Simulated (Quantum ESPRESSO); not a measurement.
## A series of single points on Te

System: Te (3 atoms in the cell).
Method: Kohn-Sham DFT of a periodic cell, LDA, PseudoDojo 0.4.1 SR LDA standard, no spin polarisation (Quantum ESPRESSO 7.5).

The 7 runs differ only in the geometry, by an even scaling of the cell at fixed fractional positions. The structure derives from an entry of the Crystallography Open Database.

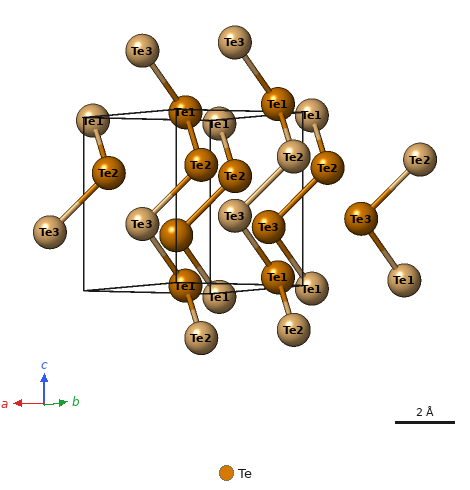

Figure 1. The structure of run 4 (ball-and-stick view of the cell of the calculation, repeated 1 × 2 × 1, seen at an oblique angle; neighbours outside the cell are drawn fainter; atoms are numbered from 1 in the order of the input).

## Input of run 4
```
&CONTROL
  calculation = 'scf'
  prefix = 'pwscf'
  outdir = './tmp'
  pseudo_dir = './pseudo'
  tprnfor = .true.
  tstress = .true.
  disk_io = 'nowf'
/
&SYSTEM
  ibrav = 0
  nat = 3
  ntyp = 1
  ecutwfc = 80
  nbnd = 33
  occupations = 'smearing'
  smearing = 'fd'
  degauss = 0.00367493
/
&ELECTRONS
  conv_thr = 6d-10
  electron_maxstep = 120
  mixing_beta = 0.5
/
ATOMIC_SPECIES
Te   127.6000 Te.upf
CELL_PARAMETERS angstrom
   4.4540000000    0.0000000000    0.0000000000
  -2.2270000000    3.8572771485    0.0000000000
   0.0000000000    0.0000000000    5.9240000000
ATOMIC_POSITIONS crystal
Te     0.7310000000    0.7310000000    0.0000000000
Te     0.0000000000    0.2690000000    0.6666666667
Te     0.2690000000    0.0000000000    0.3333333333
K_POINTS automatic
7 7 5 0 0 0
```

Command:
```bash
OMP_NUM_THREADS=1 pw.x -in pw.in > pw.out
```

Run 3 differs from it as follows:
```diff
-   4.4540000000    0.0000000000    0.0000000000
-  -2.2270000000    3.8572771485    0.0000000000
-   0.0000000000    0.0000000000    5.9240000000
+   4.4241064818    0.0000000000    0.0000000000
+  -2.2120532409    3.8313886024    0.0000000000
+   0.0000000000    0.0000000000    5.8842404128
```

## Results, with one run withheld

```tsv
run	volume per atom (Å³)	free energy per atom, from the lowest run given (meV)	pressure (GPa)	gap on the mesh (eV)
1	31.890	3.60	1.46	0.55
2	32.568	0.00	0.22	0.56
3	33.247	?	?	?
4	33.925	7.04	−1.85	0.57
5	34.604	16.66	−2.72	0.58
6	35.282	29.75	−3.49	0.58
7	35.961	45.91	−4.17	0.58
```

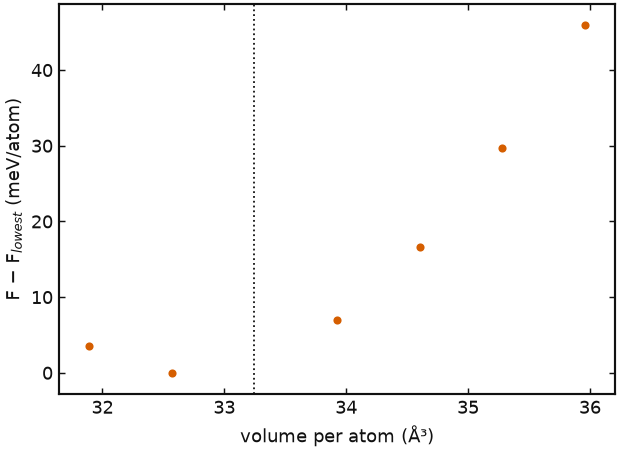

Figure 2. Free energy per atom of the runs given; the dotted line marks run 3.

Estimate the energy of run 3 from the others.

A cubic polynomial in V^(−2/3) (the Birch–Murnaghan form), fitted to the 6 runs given, misses them by at most 0.01 meV per atom. With x = V^(−2/3) − 0.09531 Å⁻², it reads F = 7.7463 − 6376 x + 1.2813e+06 x² + 4.6957e+06 x³ (meV per atom). At run 3 it gives 1.33 meV per atom, and the run itself gives 1.33. The slope of the fit gives a pressure −dF/dV of −0.85 GPa there, and the run prints −0.87 GPa. The fit has its minimum at 32.713 Å³ per atom, where V d²F/dV² gives 54.8 GPa. Cell shape and fractional positions are held, so this is the stiffness under even scaling; the relaxed bulk modulus wasn't computed and can be far lower in a crystal of layers, chains or molecules like this one.

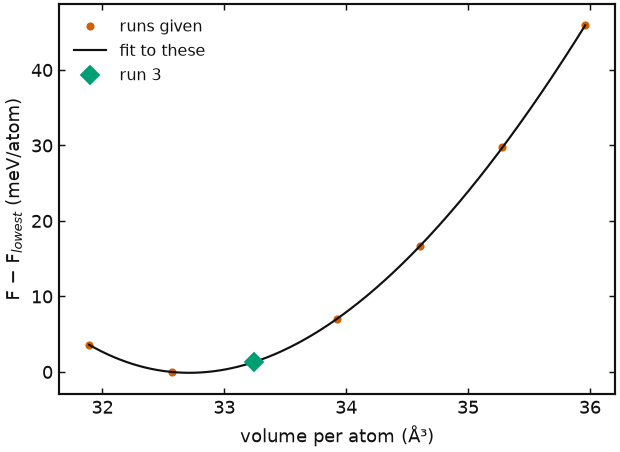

Figure 3. The fit and the withheld run.

## Some lines of the output (run 3)
```
[...]
     unit-cell volume          =     673.0833 (a.u.)^3
     number of k points=    32  Fermi-Dirac smearing, width (Ry)=  0.0037
     total energy              =    -627.78736352 Ry
     total energy              =    -627.78788423 Ry
     total energy              =    -627.78798444 Ry
     total energy              =    -627.78799864 Ry
     total energy              =    -627.78799968 Ry
     total energy              =    -627.78799971 Ry
     the Fermi energy is     9.2170 ev
!    total energy              =    -627.78799971 Ry
     The total energy is F=E-TS. E is the sum of the following terms:
     Computing stress (Cartesian axis) and pressure
          total   stress  (Ry/bohr**3)                   (kbar)     P=       -8.74
```

Run times: 7 timed runs behind this (LDA single point; inputs of 3 atoms) took 48 to 59 s of wall time each (median 58 s), on one thread of AMD EPYC 9R45 (Zen 5). The hosts were shared with other jobs.
